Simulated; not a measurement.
# Al_Si in SiC (P6_3mc), charge −1, part 2 of 2

How does the lattice of SiC (P6_3mc) respond to Al_Si at charge −1, and which states lie at the filling edge? The model is a cell of 108 host atoms with 1 Si taken out and 1 Al put in.

Plane-wave PAW DFT, r2SCAN; relaxation and single points of a defect supercell at fixed charge in a uniform background.

So far: Starting point; Relaxation, r2SCAN.

**3. Levels and charges at this geometry**

Level of this step: plane-wave PAW DFT, r2SCAN; single point of a charged defect supercell on the structure relaxed with r2SCAN; PAW set soft_1.

Defect states can disperse in a cell of this size, so the energy is taken again at a 2×2×2 shifted mesh, on the relaxed structure. This run also reports how far each state near the gap is spread.

The sampling is now a 2×2×2 shifted mesh.

The input, qm1.point/input.yaml:

```yaml
crystal:
  checkpoint: "../qm1.relax.run"
  host: checkpoint
total_charge: -1
basis:
  ecutwfc: 500
  xc_grid: 2
hamiltonian:
  xc: r2scan
  pseudopotentials: { kind: paw, paw: { folder: soft_1 } }
kpoints:
  mp_grid: { grid: [2, 2, 2], shift: [0.5, 0.5, 0.5] }
scf:
  occupations: { method: fermi_dirac, width: 0.01 }
  max_iter: 100
output:
  forces: true
  eigenvalues: true
  charged_corrections:
    epsilon: [7.09, 7.09, 7.35]
    static_epsilon: [10.43, 10.43, 10.95]
    defect_position: [0.666667, 0.666667, 0.499722]
  eigenstates: { localisation: true }
  populations: true
  band_densities: [{ bands: [v1, v1] }, { bands: [c1, c1] }]
  write_density: true
  write_potential: true
  volumetric_format: npy
checkpoint:
  read: "../qm1.relax.run"
  write: "../qm1.point.run"
  compress: false
  write_wavefunctions: false
  write_every: 100000
```

Started as:

```console
> dft run input.yaml --threads 4 --pin off --max-ram 15073MiB --backend cpu --events-out ev --progress --plain --runs-dir out
```

Numbers of over 12 decimals in the logs are rounded to 6 here.

Output:

```text
[...]
crystal.checkpoint: the structure is that of <dir>, a `relax` run, at its step 5: its result, under r2scan at a charge of -1 e; 108 atoms read, 0 with a starting moment; crystal.structure_sha256 for this input is
[...]
Crystal: 108 atoms, lattice volume = 1116.095 Å³
Basis set: ecut = 500 eV, 28399 PW (Γ), exchange–correlation on 144×144×240 points (8 copies of the dense FFT grid, shifted against one another)
Bands: 324, of which v1, the nominal top of the filled ones, is band 216 counted from 1 (215 counted from 0)
Symmetry: 1 space group operations
[...]
k-points: 4 of 8 (time reversal used)
[...]
SCF iter   6: F=-48022.118694 eV  HF=-48022.118694 eV  |F-HF|=1.38e-8  |Δ(HF+E_count)|=   9.77e-8  Δρ=1.60e-6  dr2=3.49e-8  dr2_τ=3.62e-9  ethr=2.31e-11  ⟨swp⟩=15.2  Hψ=10023  notcnv=0
SCF 1 converged in 6 iterations: F = -48022.118694 eV  dr2 = 3.49e-8
[...]
SCF converged after 6 iterations
Free energy (F): -48022.118694 eV
[...]
Internal energy: -48022.118694 eV  (E = F + TS)
E sigma→0 (E₀):  -48022.118694 eV
Fermi energy:    10.727222 eV
[...]
--- Forces (eV/Å), atoms counted from 1 ---
  atom   1  Si     0.04299425    -0.02191487     0.03526795
  atom   2  Si    -0.04137806     0.02422333     0.03493884
  [... 2 atoms left out ...]
  atom   5  Si     0.04074289     0.00230442     0.01840423
  [... 23 atoms left out ...]
  atom  29  Si     0.03044790    -0.01614685     0.02843581
  [... 23 atoms left out ...]
  atom  53  Si     0.02188813    -0.03136610     0.02042386
  [... 5 atoms left out ...]
  atom  59  C     -0.01026593    -0.00404324    -0.00463999
  [... 3 atoms left out ...]
  atom  63  Si     0.03311317    -0.01634122     0.02865018
  [... 7 atoms left out ...]
  atom  71  C     -0.08928271     0.04537265    -0.02571706
  [... 17 atoms left out ...]
  atom  89  Si     0.02941418    -0.01744146     0.02850518
  [... 11 atoms left out ...]
  atom 101  Al     0.05058898    -0.02506464     0.03574516
  [... 2 atoms left out ...]
  atom 104  C      0.08205454    -0.04815419    -0.09577609
  [... 2 atoms left out ...]
  atom 107  C     -0.00550611     0.00074349    -0.00656024
  [... 1 atom left out ...]
  max |Σ_I F_I| component: 8.51e-2 eV/Å
[...]
F Makov-Payne    = n/a  (the rows are of the electrons' constant alone; dft place-levels tells what screens the charge)
[...]
--- Band table (eV) ---
[...]
[... further k-points left out ...]
--- Löwdin populations: 108 sites ---
  site symbol       q [e]
     0     Si      2.9398
     1     Si      2.9400
  [... 2 atoms left out ...]
     4     Si      2.9444
  [... 23 atoms left out ...]
    28     Si      2.9445
  [... 23 atoms left out ...]
    52     Si      2.9445
  [... 5 atoms left out ...]
    58      C      5.0635
  [... 3 atoms left out ...]
    62     Si      2.9459
  [... 7 atoms left out ...]
    70      C      5.0637
  [... 17 atoms left out ...]
    88     Si      2.9446
  [... 11 atoms left out ...]
   100     Al      2.0911
  [... 2 atoms left out ...]
   103      C      5.0675
  [... 2 atoms left out ...]
   106      C      5.0635
  [... 1 atom left out ...]
  spilling = 0.010184 (of n_electrons = 432.000000)
--- Band densities, each state counted as filled ---
  window                                       electrons  max residual (eV)  cut levels
  bands: [v1, v1]                               2.000000             2.7e-9           0
  bands: [c1, c1]                               2.000000             2.7e-4           0
```

Elapsed: 3.5 min, on 4 threads of Arm Neoverse V1, shared host; peak memory 8 GiB; 14 min of CPU time.

Reading the cycles: dr2 is the Hartree energy of the density residual (eV), the measure of convergence; HF is the Harris–Foulkes estimate of the energy, which meets the free energy F at convergence.

Under r2SCAN at a 2×2×2 shifted mesh the largest force component on this structure is 0.10 eV/Å.

States next to the filling edge at the first k-point, on the run's own zero (eigenstates.tsv). The participation number counts the atoms that a state is spread over, of 108; bands count from 0.

```
spin  band  energy (eV)  occupation  participation  largest share on  share
both   210        8.754        2.00           64.1                C8   0.04
both   211        8.818        2.00           62.8              C107   0.04
both   212        8.928        2.00           69.9              C107   0.03
both   213        8.986        2.00           57.8              C107   0.06
both   214        9.153        2.00           33.4              C104   0.09
both   215        9.258        2.00           28.9               C71   0.13
both   216       12.196        0.00           83.2              Si76   0.02
both   217       12.214        0.00           91.8             Si100   0.02
both   218       12.503        0.00           90.6              Si75   0.02
both   219       12.528        0.00           81.8               Si3   0.02
both   220       12.776        0.00          102.1              Si18   0.01
```

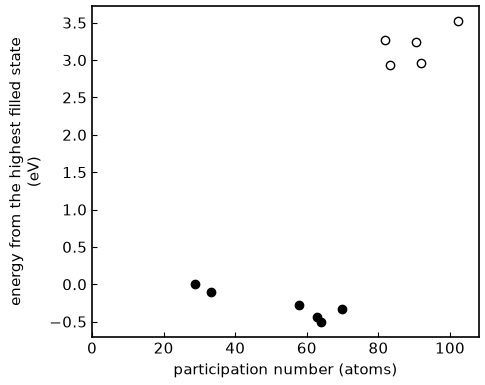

States next to the filling edge at the first k-point: energy against spread. Filled marks are occupied, open marks empty.

Under r2SCAN at the first k-point of a 2×2×2 shifted mesh, the highest filled state is spread over 29 of 108 atoms, and the lowest empty one, 2.94 eV above it, is spread over 83 of 108 atoms.

Valence electrons by atom (Löwdin), nearest atoms first, with the excess over far atoms of the same element, which can also hold differences between inequivalent host sites (the log counts sites from 0):

```
 atom  distance from the centre (Å)  electrons  excess
Al101                          0.01      2.091       -
 C107                          1.96      5.063   0.082
  C71                          1.96      5.064   0.082
  C59                          1.97      5.063   0.082
 C104                          1.98      5.067   0.086
 Si29                          3.07      2.945  -0.005
  Si5                          3.07      2.944  -0.005
 Si89                          3.07      2.945  -0.005
```

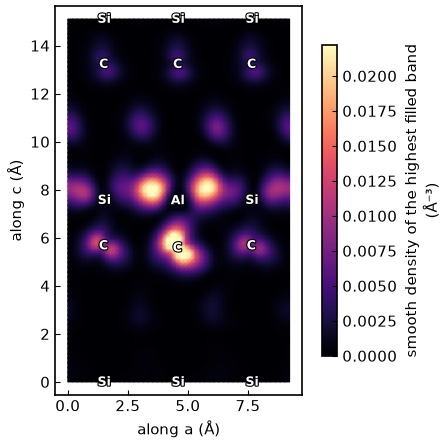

Smooth density of the highest filled band in the ac plane at fractional y = 0.667, through the centre, with atoms of Si and C and Al within 0.45 Å of it.

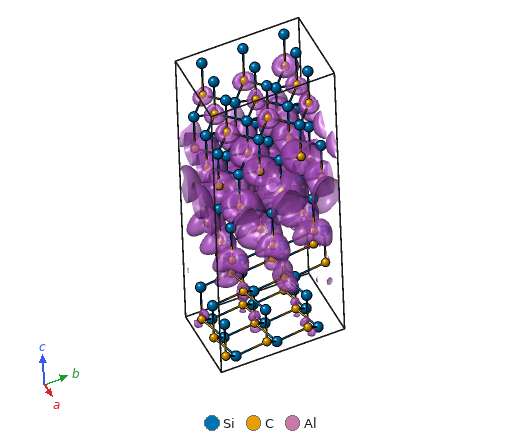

Surface of smooth density of the highest filled band = 0.0035 Å⁻³, which holds about 70 % of the integral of its size.

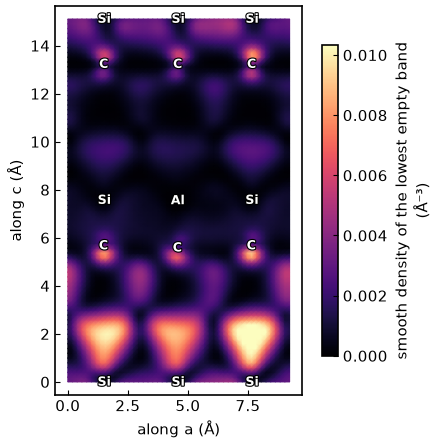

Smooth density of the lowest empty band in the ac plane at fractional y = 0.667, through the centre, with atoms of Si and C and Al within 0.45 Å of it.

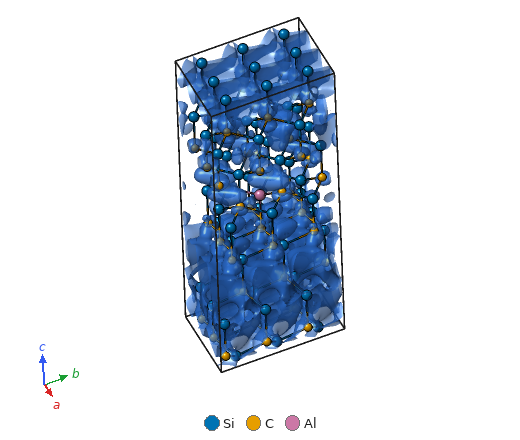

Surface of smooth density of the lowest empty band = 0.0018 Å⁻³, which holds about 70 % of the integral of its size.

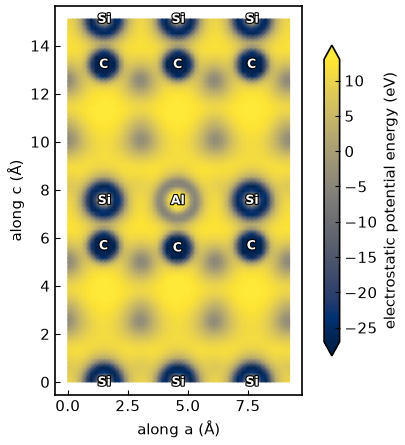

Electrostatic potential energy in the ac plane at fractional y = 0.667, through the centre, with atoms of Si and C and Al within 0.45 Å of it. With pseudopotentials it is smooth inside the atoms' cores, unlike the true potential.

From the caveats of place-levels on the r2SCAN run of this state at a 2×2×2 shifted mesh, each cut to its opening words:

- charge −1: how wide its charge is, is not read beside other atoms or cores, and a band state would take no correction

**4. Summary of results**

* charge: −1
* total moment: none, the run has no spin polarisation
* energy gained in the first finished relaxation of this state as set up: 4.29 eV, from the randomly displaced start
* largest displacement from the ideal sites: 0.09 Å
* neighbours of Al101: C 1.96, C 1.97, C 1.97, C 1.98, Si 3.07, Si 3.07, Si 3.07, Si 3.07, Si 3.07, Si 3.07, Si 3.08, Si 3.08, Si 3.08, Si 3.08 Å
* move of Al101 off its site: 0.01 Å
* highest filled state at the first k-point: spread over 29 of 108 atoms
* lowest empty state at the first k-point: 2.94 eV above it, spread over 83 of 108 atoms

What this shows: At charge −1 the cell relaxes by 4.29 eV from its start (a figure that depends in part on that start) in its first finished relaxation; after the last one (r2SCAN) atoms stand up to 0.09 Å from the ideal sites; at the first k-point the highest filled state is spread over 29 of 108 atoms and the lowest empty one lies 2.94 eV above it. place-levels (r2SCAN) holds charge −1 at 0 μB, and puts (0/−1) at 0.08 eV above the valence top, with a gap of 2.37 eV. The energy fell by 4.289 eV from the randomly displaced start; against the sites as typed, C104 ends farthest off, by 0.09 Å, once the mean shift is taken out. Against a neutral run at the same places, place-levels reads the difference in charge as wide (2.62 Å where it is widest against the cell, wide from 1.39 Å); the carrier so read can be that of either run. Limits: r2SCAN makes the gap too small and tends to spread out bound carriers.

[Logs are printed without paths, hosts, clocks, repeated set-up lines and the standing remarks that a program may print on its own settings, such as how far it seeks lower states.]

[Hosts, paths, dates, database ids (printed as entryN), source tags and the programs' standing remarks are cut or masked in the printed files.]

[A defect's name tells the site on which it was built; relaxed atoms can leave that site.]

[For some hosts the program warned that the k-mesh of the response run may be too coarse for force constants and the static dielectric constant; such warnings are not shown here.]
